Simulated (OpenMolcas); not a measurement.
Run report: Ni⁴⁺, multiconfigurational calculation

- system: Ni⁴⁺, among 6 point charges of −1.3 e at 1.83 Å, octahedron (Oh), whose field is part of the energies.
- method: state-averaged SS-CASPT2, IPEA shift 0.25, imaginary shift 0.1 hartree, closed shells 3s 3p correlated, active space 6 electrons in the shell 3d, basis ANO-RCC-VTZP, DKH2 scalar Hamiltonian, spin-orbit coupling by RASSI with atomic mean-field integrals (OpenMolcas)

Input:
```
&GATEWAY
Coord
1

Ni 0.0 0.0 0.0
Basis=ANO-RCC-VTZP
Group=XYZ
NoMove
AngMom=0.0 0.0 0.0
AMFI
XField
3 Angstrom 0
1.830000 0.000000 0.000000 -1.300000
0.000000 1.830000 0.000000 -1.300000
0.000000 0.000000 1.830000 -1.300000
&SEWARD
&RASSCF
FileOrb=start.orb
Symmetry=1
Spin=5
nActEl=6 0 0
Inactive=3 6
Ras2=5 0
CIRoot=5 5 1
SDav=5
CIMx=300
Iter=120 100
PrWF=0.3
OrbListing=Nothing
MaxOrb=0
>>> COPY $Project.JobIph JOB001
&RASSCF
FileOrb=start.orb
Symmetry=1
Spin=3
nActEl=6 0 0
Inactive=3 6
Ras2=5 0
CIRoot=45 45 1
SDav=45
CIMx=300
Iter=120 100
PrWF=0.3
OrbListing=Nothing
MaxOrb=0
>>> COPY $Project.JobIph JOB002
&RASSCF
FileOrb=start.orb
Symmetry=1
Spin=1
nActEl=6 0 0
Inactive=3 6
Ras2=5 0
CIRoot=50 50 1
SDav=50
CIMx=300
Iter=120 100
PrWF=0.3
OrbListing=Nothing
MaxOrb=0
>>> COPY $Project.JobIph JOB003
&RASSI
NrOfJobIphs=3 5 45 50
1 2 3 4 5
1 2 3 4 5 6 7 8 9 10 11 12 13 14 15 16 17 18 19 20 21 22 23 24 25 26 27
28 29 30 31 32 33 34 35 36 37 38 39 40 41 42 43 44 45
1 2 3 4 5 6 7 8 9 10 11 12 13 14 15 16 17 18 19 20 21 22 23 24 25 26 27
28 29 30 31 32 33 34 35 36 37 38 39 40 41 42 43 44 45 46 47 48 49 50
IphNames
JOB001
JOB002
JOB003
EJob
SpinOrbit
DIPRint=1.0
SOCoupling=1000.0
Subsets=2
Property=9
'ANGMOM' 1 'ANGMOM' 2 'ANGMOM' 3 'MLTPL  1' 1 'MLTPL  1' 2 'MLTPL  1' 3
'AMFI' 1 'AMFI' 2 'AMFI' 3
SOProperty=3
'ANGMOM' 1 'ANGMOM' 2 'ANGMOM' 3
>>> COPY JOB001 $Project.JobIph
&CASPT2
Multistate=5 1 2 3 4 5
NoMult
Frozen=2 3
IPEA=0.25
Imaginary=0.1
MaxIter=60
WThr=0.0 0.3 0.05
PrWF=0.5
NoMix
>>> COPY JOB002 $Project.JobIph
&CASPT2
Multistate=45 1 2 3 4 5 6 7 8 9 10 11 12 13 14 15 16 17 18 19 20 21 22
23 24 25 26 27 28 29 30 31 32 33 34 35 36 37 38 39 40 41 42 43 44 45
NoMult
Frozen=2 3
IPEA=0.25
Imaginary=0.1
MaxIter=60
WThr=0.0 0.3 0.05
PrWF=0.5
NoMix
>>> COPY JOB003 $Project.JobIph
&CASPT2
Multistate=50 1 2 3 4 5 6 7 8 9 10 11 12 13 14 15 16 17 18 19 20 21 22
23 24 25 26 27 28 29 30 31 32 33 34 35 36 37 38 39 40 41 42 43 44 45 46
47 48 49 50
NoMult
Frozen=2 3
IPEA=0.25
Imaginary=0.1
MaxIter=60
WThr=0.0 0.3 0.05
PrWF=0.5
NoMix
```

The file start.orb holds starting orbitals from an earlier step. A driver script formed the levels outside the program, from RASSI's spin-orbit matrix and the CASPT2 energies (for multi-state variants, the effective Hamiltonian), averaged over the components of each term or state. The log and the time are those of the CASPT2 step.

Hardware: 1 CPU thread, shared host.

Command:
```bash
OMP_NUM_THREADS=1 MOLCAS_MEM=1689 MOLCAS_PROJECT=a pymolcas a.inp > a.log  # once for each step of the input, in one work folder
```

Log (extracts):
```
--- CASPT2 ---
Orbital specifications:
      -----------------------

      Symmetry species                           1   2
                                                ag  au
      Frozen orbitals                            2   3
      Inactive orbitals                          1   3
      Active orbitals                            5   0
      Secondary orbitals                        22  23
      Deleted orbitals                           0   0
      Number of basis functions                 30  29
Type of calculation                        SS-CASPT2
      Fock operator                              state-specific
      IPEA shift                                 0.25
      Real shift                                 0.00
      Imaginary shift                            0.10
      The input orbitals will be transformed to quasi-canonical
Reference energy:       -1524.0881743495
      E2 (Non-variational):      -0.4565941853
      Shift correction:          -0.0000454593
      E2 (Variational):          -0.4566396446
      Total energy:           -1524.5448139941
      Residual norm:              0.0000003940
      Reference weight:           0.96101
      Contributions to the CASPT2 correlation energy
      Active & Virtual Only:         -0.1240992215
      One Inactive Excited:          -0.2336117017
      Two Inactive Excited:          -0.0988832621
Reference energy:       -1524.0881743495
      E2 (Non-variational):      -0.4569853569
      Shift correction:          -0.0000457560
      E2 (Variational):          -0.4570311130
      Total energy:           -1524.5452054625
      Residual norm:              0.0000003997
      Reference weight:           0.96091
      Contributions to the CASPT2 correlation energy
      Active & Virtual Only:         -0.1242238352
      One Inactive Excited:          -0.2338514159
      Two Inactive Excited:          -0.0989101058
::    CASPT2 Root  1     Total energy:  -1524.54481399
::    CASPT2 Root  2     Total energy:  -1524.54520546
::    CASPT2 Root  3     Total energy:  -1524.54513322
::    CASPT2 Root  4     Total energy:  -1524.53630788
::    CASPT2 Root  5     Total energy:  -1524.53631828
--- CASPT2 ---
Orbital specifications:
      -----------------------

      Symmetry species                           1   2
                                                ag  au
      Frozen orbitals                            2   3
      Inactive orbitals                          1   3
      Active orbitals                            5   0
      Secondary orbitals                        22  23
      Deleted orbitals                           0   0
      Number of basis functions                 30  29
Type of calculation                        SS-CASPT2
      Fock operator                              state-specific
      IPEA shift                                 0.25
      Real shift                                 0.00
      Imaginary shift                            0.10
      The input orbitals will be transformed to quasi-canonical
Reference energy:       -1523.9573798274
      E2 (Non-variational):      -0.4639997827
      Shift correction:          -0.0000448055
      E2 (Variational):          -0.4640445882
      Total energy:           -1524.4214244156
      Residual norm:              0.0000001291
      Reference weight:           0.96055
      Contributions to the CASPT2 correlation energy
      Active & Virtual Only:         -0.1259050755
      One Inactive Excited:          -0.2447739432
      Two Inactive Excited:          -0.0933207641
Reference energy:       -1523.9573798274
      E2 (Non-variational):      -0.4637372422
      Shift correction:          -0.0000448100
      E2 (Variational):          -0.4637820522
      Total energy:           -1524.4211618796
      Residual norm:              0.0000001323
      Reference weight:           0.96059
      Contributions to the CASPT2 correlation energy
      Active & Virtual Only:         -0.1258038493
      One Inactive Excited:          -0.2446250649
      Two Inactive Excited:          -0.0933083281
::    CASPT2 Root  1     Total energy:  -1524.42142442
::    CASPT2 Root  2     Total energy:  -1524.42116188
::    CASPT2 Root  3     Total energy:  -1524.42137875
::    CASPT2 Root  4     Total energy:  -1524.41925462
::    CASPT2 Root  5     Total energy:  -1524.41905450
::    CASPT2 Root  6     Total energy:  -1524.41907467
::    CASPT2 Root  7     Total energy:  -1524.41658573
::    CASPT2 Root  8     Total energy:  -1524.41681025
::    CASPT2 Root  9     Total energy:  -1524.41678995
::    CASPT2 Root 10     Total energy:  -1524.41452595
::    CASPT2 Root 11     Total energy:  -1524.41420438
::    CASPT2 Root 12     Total energy:  -1524.41832527
::    CASPT2 Root 13     Total energy:  -1524.41831936
::    CASPT2 Root 14     Total energy:  -1524.41837987
::    CASPT2 Root 15     Total energy:  -1524.40755066
::    CASPT2 Root 16     Total energy:  -1524.40755440
::    CASPT2 Root 17     Total energy:  -1524.40712068
::    CASPT2 Root 18     Total energy:  -1524.40626649
::    CASPT2 Root 19     Total energy:  -1524.40555322
::    CASPT2 Root 20     Total energy:  -1524.40562520
::    CASPT2 Root 21     Total energy:  -1524.40514922
::    CASPT2 Root 22     Total energy:  -1524.39390182
::    CASPT2 Root 23     Total energy:  -1524.39390550
::    CASPT2 Root 24     Total energy:  -1524.39390256
::    CASPT2 Root 25     Total energy:  -1524.38870595
::    CASPT2 Root 26     Total energy:  -1524.38846313
::    CASPT2 Root 27     Total energy:  -1524.38555245
::    CASPT2 Root 28     Total energy:  -1524.38522374
::    CASPT2 Root 29     Total energy:  -1524.38517624
::    CASPT2 Root 30     Total energy:  -1524.38489337
--- CASPT2 ---
Orbital specifications:
      -----------------------

      Symmetry species                           1   2
                                                ag  au
      Frozen orbitals                            2   3
      Inactive orbitals                          1   3
      Active orbitals                            5   0
      Secondary orbitals                        22  23
      Deleted orbitals                           0   0
      Number of basis functions                 30  29
Type of calculation                        SS-CASPT2
      Fock operator                              state-specific
      IPEA shift                                 0.25
      Real shift                                 0.00
      Imaginary shift                            0.10
      The input orbitals will be transformed to quasi-canonical
Reference energy:       -1523.8961072246
      E2 (Non-variational):      -0.4605910545
      Shift correction:          -0.0000418081
      E2 (Variational):          -0.4606328626
      Total energy:           -1524.3567400872
      Residual norm:              0.0000000648
      Reference weight:           0.96169
      Contributions to the CASPT2 correlation energy
      Active & Virtual Only:         -0.1254816753
      One Inactive Excited:          -0.2421795690
      Two Inactive Excited:          -0.0929298102
Reference energy:       -1523.8926402935
      E2 (Non-variational):      -0.4653922296
      Shift correction:          -0.0000443349
      E2 (Variational):          -0.4654365645
      Total energy:           -1524.3580768580
      Residual norm:              0.0000000865
      Reference weight:           0.96066
      Contributions to the CASPT2 correlation energy
      Active & Virtual Only:         -0.1264897891
      One Inactive Excited:          -0.2475640302
      Two Inactive Excited:          -0.0913384104
::    CASPT2 Root  1     Total energy:  -1524.35674009
::    CASPT2 Root  2     Total energy:  -1524.35807686
::    CASPT2 Root  3     Total energy:  -1524.35759767
::    CASPT2 Root  4     Total energy:  -1524.35823303
::    CASPT2 Root  5     Total energy:  -1524.35553649
::    CASPT2 Root  6     Total energy:  -1524.35555059
::    CASPT2 Root  7     Total energy:  -1524.35554066
::    CASPT2 Root  8     Total energy:  -1524.35109346
::    CASPT2 Root  9     Total energy:  -1524.35056661
::    CASPT2 Root 10     Total energy:  -1524.35080674
::    CASPT2 Root 11     Total energy:  -1524.34935093
::    CASPT2 Root 12     Total energy:  -1524.34927631
::    CASPT2 Root 13     Total energy:  -1524.34877162
::    CASPT2 Root 14     Total energy:  -1524.35244394
::    CASPT2 Root 15     Total energy:  -1524.34938980
::    CASPT2 Root 16     Total energy:  -1524.34989567
::    CASPT2 Root 17     Total energy:  -1524.34984613
::    CASPT2 Root 18     Total energy:  -1524.34765668
::    CASPT2 Root 19     Total energy:  -1524.34777178
::    CASPT2 Root 20     Total energy:  -1524.34039624
::    CASPT2 Root 21     Total energy:  -1524.34053427
::    CASPT2 Root 22     Total energy:  -1524.34052163
::    CASPT2 Root 23     Total energy:  -1524.32310495
::    CASPT2 Root 24     Total energy:  -1524.32176463
::    CASPT2 Root 25     Total energy:  -1524.32179576
::    CASPT2 Root 26     Total energy:  -1524.32187309
::    CASPT2 Root 27     Total energy:  -1524.31319411
::    CASPT2 Root 28     Total energy:  -1524.31320447
::    CASPT2 Root 29     Total energy:  -1524.27858813
::    CASPT2 Root 30     Total energy:  -1524.27581624
```

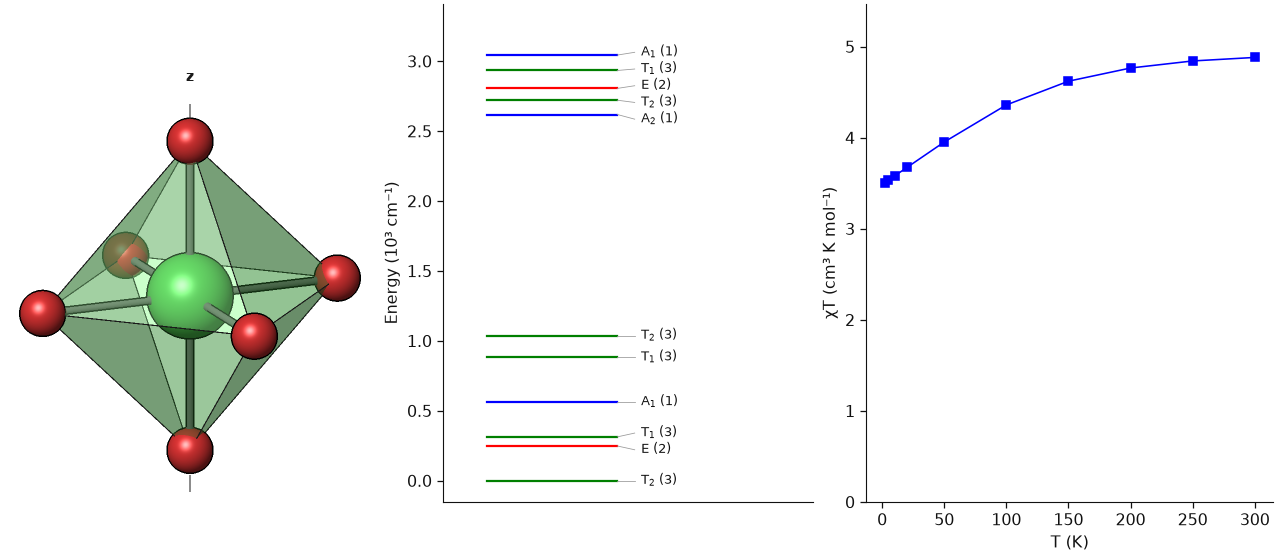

**Figure 1.** Ni⁴⁺ (3d⁶) among 6 point charges of −1.3 e at 1.83 Å, arranged as: octahedron (Oh), with its levels and susceptibility. Labels give the representation in O, Td, D4 or D3 as the site allows (double group for half-integer spin) where it could be assigned and, in brackets, the degeneracy; spin-free states, where drawn, share the zero of the spin-orbit levels. Powder susceptibility by Van Vleck's formula. The ground level is T₂, 3-fold degenerate, 100 % from states of spin multiplicity 5. The next level lies at 249 cm⁻¹ (E). χT is 3.51 cm³ K mol⁻¹ at 2 K and 4.88 at 300 K, an effective moment of 6.25 μB.

Key numbers:

- outcome: converged; degenerate states are split by up to 335 cm⁻¹
- energy of the lowest spin-free term: −1524.54505 hartree
- energy of the lowest spin-orbit level: −1524.54847 hartree
- CASPT2 correlation energy: −0.4569 hartree
- largest spread among components of a term: 335.2 cm⁻¹
- lowest reference weight: 0.950
- wall time: 18 s

Notes:

The components of ³T2, which symmetry makes degenerate, are split by 335 cm⁻¹ in CASPT2, and those of 18 more by over 50 cm⁻¹. This is an artefact; the levels of such states rest on averages and are uncertain by about as much. Limits: point charges lack covalency, field too small at true ligand charges; small active space favours high spin, ground spin may be wrong.
